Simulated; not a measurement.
# Sr2ZrFeO6: what the electrons do

Space group Fm-3m; not relaxed (largest force 0.3 eV/Å); the calculation finds a residual pressure of about −2 GPa at this fixed cell; spin-polarised. Net moment 4.0 μB in the 10-atom cell of the calculation; other magnetic orders weren't tried. Effective Hubbard U: 5.3 eV on Fe d. The cell comes from a database of computed structures, not from a measurement.

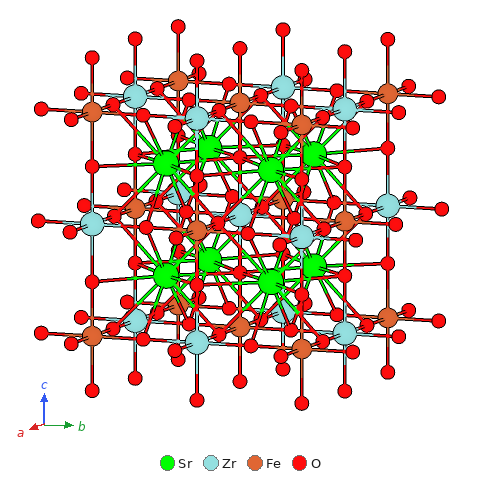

The conventional cell.

Input

```
crystal:
  lattice:
    - [0.0, 4.05338887, 4.05338887]
    - [4.05338887, 0.0, 4.05338887]
    - [4.05338887, 4.05338887, 0.0]
  atoms:
    - { symbol: Sr, position: [0.25, 0.25, 0.25] }
    - { symbol: Sr, position: [0.75, 0.75, 0.75] }
    - { symbol: Zr, position: [0.5, 0.5, 0.5] }
    - { symbol: Fe, position: [0.0, 0.0, 0.0], spin: 4.0 }
    - { symbol: O, position: [0.75724133, 0.24275867, 0.24275867] }
    - { symbol: O, position: [0.24275867, 0.75724133, 0.75724133] }
    - { symbol: O, position: [0.24275867, 0.75724133, 0.24275867] }
    - { symbol: O, position: [0.75724133, 0.24275867, 0.75724133] }
    - { symbol: O, position: [0.24275867, 0.24275867, 0.75724133] }
    - { symbol: O, position: [0.75724133, 0.75724133, 0.24275867] }
magnetization:
  spin_polarized: true
basis:
  ecutwfc: 420
  fft_grid_basis: typed
kpoints:
  mp_grid: { grid: [6, 6, 6] }
hamiltonian:
  xc: pbe
  hubbard: { sites: [{ species: Fe, l: d, u_eff: 5.3 }] }
scf:
  occupations: { method: gaussian, width: 0.05 }
output:
  forces: true
  stress: true
  eigenvalues: true
  bader: true
  write_density: true
  volumetric_format: npy
  populations: true
  elf: true
```

Command:

```sh
dft run input.yaml --threads 2 --pin off --max-ram 4096MiB --backend cpu --events-out ev --progress --plain --runs-dir out
```

The picture shows the conventional cell (a = 8.11 Å, b = 8.11 Å, c = 8.11 Å, α = 90.00°, β = 90.00°, γ = 90.00°).

Level of theory: DFT PBE+U, scalar-relativistic, plane waves, PAW.

Core electrons are frozen (PAW), so the maps are meaningful between the atoms, not at the nuclei.

### 1. Bonding charge

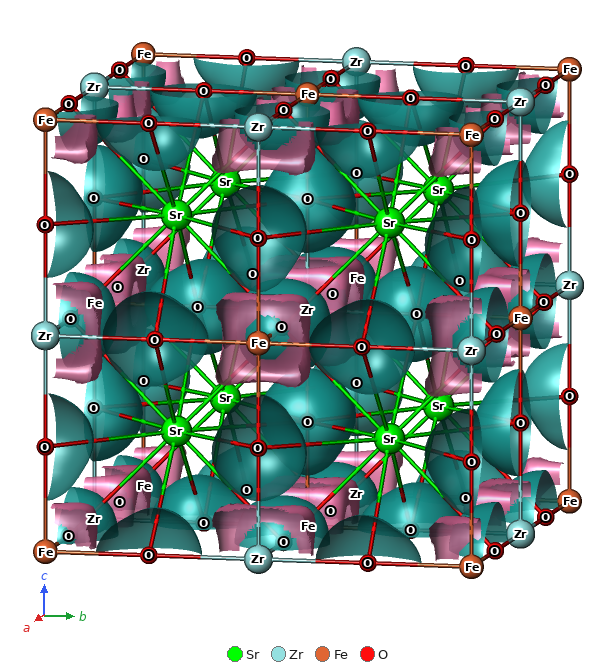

Density of the crystal less the sum of free-atom densities: teal surfaces at +0.06 and pink ones at −0.06 e/Å³, in the conventional cell seen slightly off an axis (the regions close to the nuclei are left out). Cores are masked to 1.0 Å (Sr), 1.0 Å (Zr), 0.9 Å (Fe) and 0.6 Å (O).

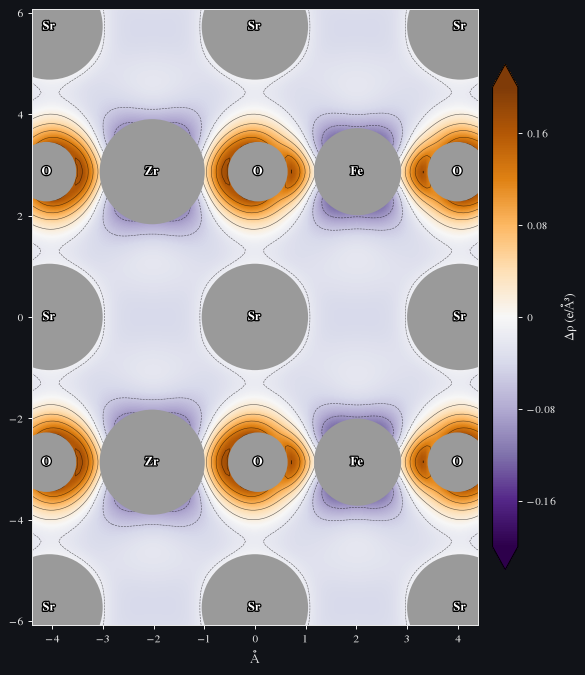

The same field as a map on the (101) plane of the conventional cell, with grey discs over the atomic cores.

Question: What does the deformation density say about the bonding?

Answer: Fe–O (1.97 Å): Δρ is +0.07 e/Å³ at the midpoint (close to a masked core, so read it with care). O–Zr (2.09 Å): Δρ is +0.05 e/Å³ at the midpoint (close to a masked core, so read it with care). O–Sr (2.87 Å): Δρ is −0.013 e/Å³ at the midpoint, so little or no bond charge builds up halfway. Fe–Sr (3.51 Å): Δρ is −0.04 e/Å³ at the midpoint. Over the whole cell, outside the masked cores, the largest gain lies at the edge of the masked core of O, and the largest loss lies at the edge of the masked core of Fe. In all about 0.26 e an atom is rearranged against the free atoms. Bader charges: Sr +1.60, Zr +2.48, Fe +1.92 and O −1.27 e.

### 2. One group of states

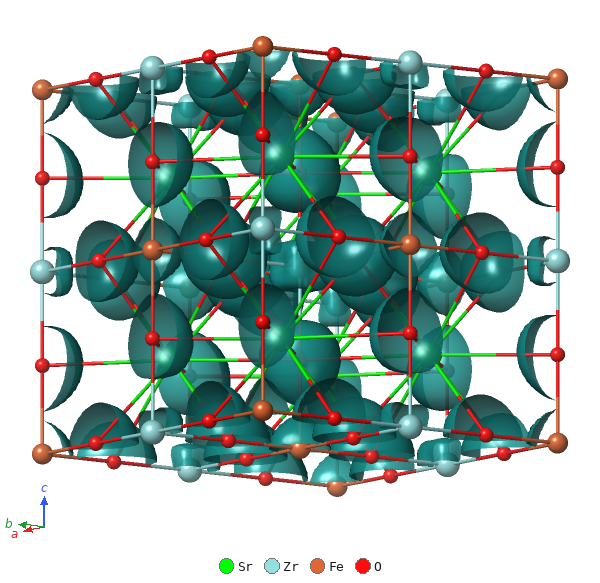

Density of the Kohn–Sham states from −3.5 to −1.7 eV about the Fermi level (the middle third of the occupied valence band), scaled to one electron a cell: teal surface at 0.01 1/Å³, in the conventional cell seen at an oblique angle.

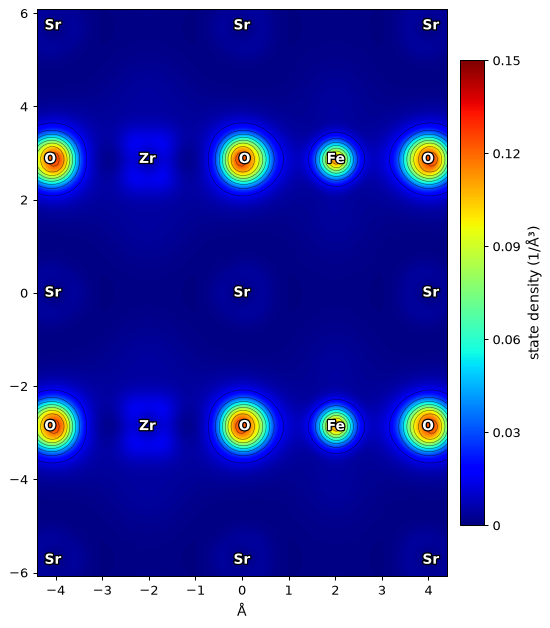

Second picture: a map on the (011) plane of the conventional cell.

Question: Which atoms and orbitals make up these states?

Answer: Projected on a minimal set of atomic orbitals (Löwdin), they are O 2p (80 %) and Zr 4d (10 %).
- In space (atomic cells sized by Bader volumes) the density divides as O about 85 %, Fe little, Sr little and Zr little.
- Its net spin polarisation is −11 % (up less down).

### 3. Taking out a sublattice

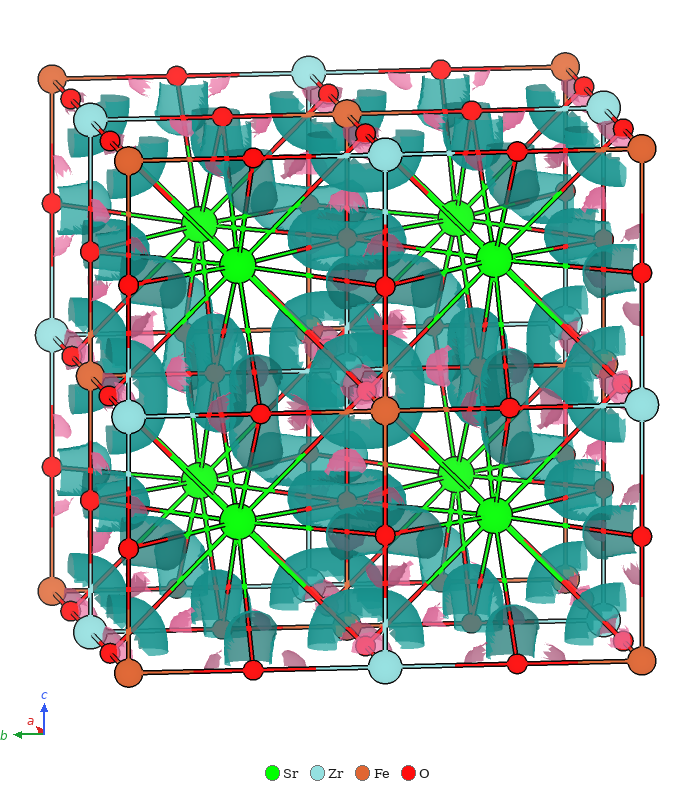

*Density of the crystal less the densities of its Sr sublattice and of the rest (Zr, Fe and O), each computed alone with the atoms in place (the rest with spin, the Sr sublattice without): teal surfaces at +0.04 and pink ones at −0.04 e/Å³, in the conventional cell seen at an oblique angle (the regions close to the nuclei are left out). Cores are masked to 1.0 Å (Sr), 1.0 Å (Zr), 0.9 Å (Fe) and 0.6 Å (O).*

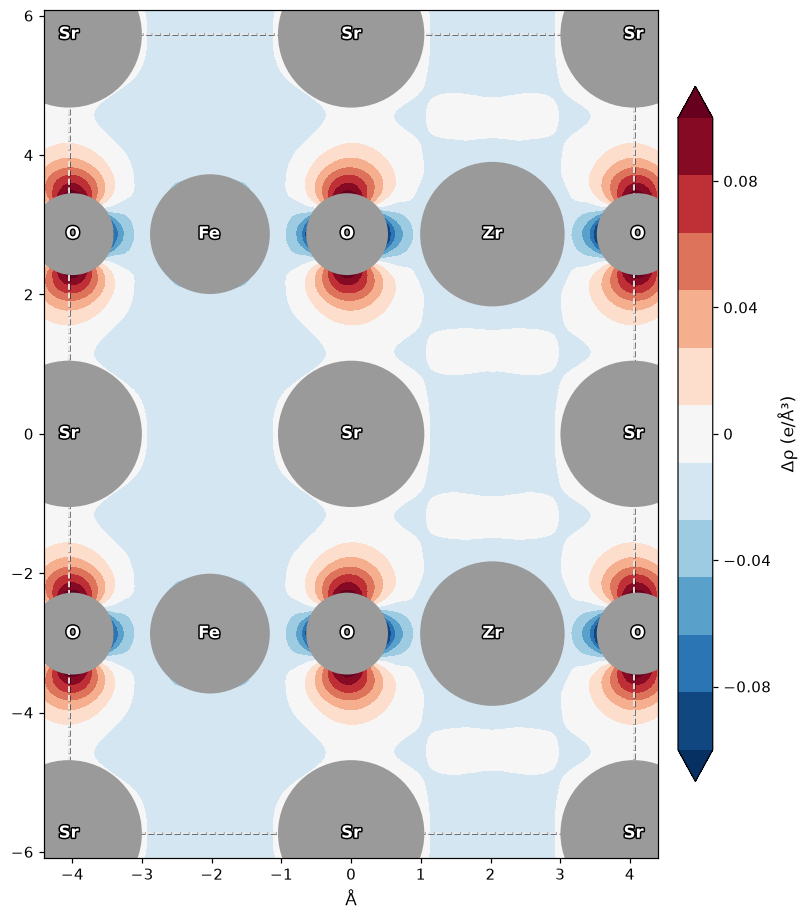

Second picture: a map on the (011) plane of the conventional cell, with grey discs over the atomic cores.

Question: What does the difference density show?

Answer: Over the whole cell, outside the masked cores, the largest gain lies at the edge of the masked core of O, and the largest loss lies at the edge of the masked core of O.
- About 0.6 e is rearranged for each Sr atom.
- By Bader's partition Sr carries +1.60 e, so it gives electrons to the rest.

Question: How much energy binds the Sr sublattice to the rest, with both frozen?

Answer: E(crystal) − E(Sr sublattice) − E(rest) is −9.5 eV for each Sr atom (negative: bound). The references are the frozen sublattices, not the elements, so this isn't a formation energy. A moment in a sublattice run without spin would make it less negative.

### 4. Doping

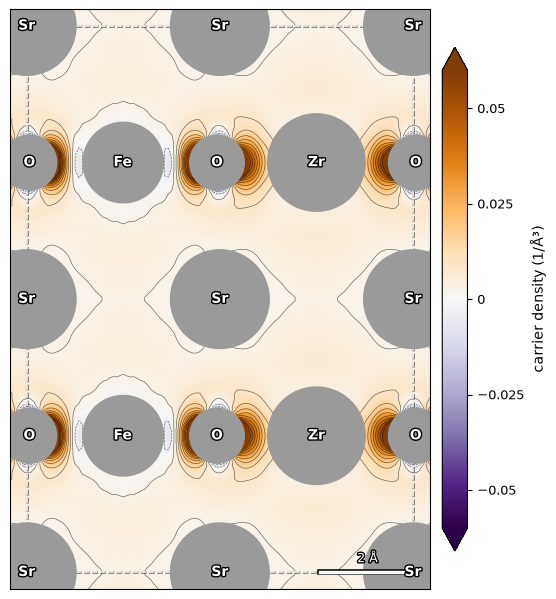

Where the extra electron sits when 0.25 electron is added to the 10-atom cell of the calculation (uniform compensating background, atoms fixed); the change of density for each carrier, counted positive where the carrier is: a map on the (110) plane of the conventional cell, with grey discs over the atomic cores. Cores are masked to 1.0 Å (Sr), 1.0 Å (Zr), 0.9 Å (Fe) and 0.6 Å (O).

Question: Where does the doped charge go?

Answer: Summed over atomic cells sized by the Bader volumes, the added electron divides as O about 75 %, Sr about 15 %, Zr little and Fe little; the most favoured element is O, which fills 60 % of the volume.
- Over the whole cell, outside the cores, it is densest at the edge of the masked core of O.
- Screening moves a further 0.1 e the other way for each carrier.
- These are shares of the net change, screening included; the states that take the carrier can be more concentrated.
- The cell's moment goes from 4.00 to 4.25 μB.

Timing: 5 timed runs behind this (inputs of 2 to 10 atoms) needed 2.3 to 42 s of wall time each (median 35 s), on 2 threads of Arm Neoverse V2. The hosts were shared with other jobs. The program was a development build.
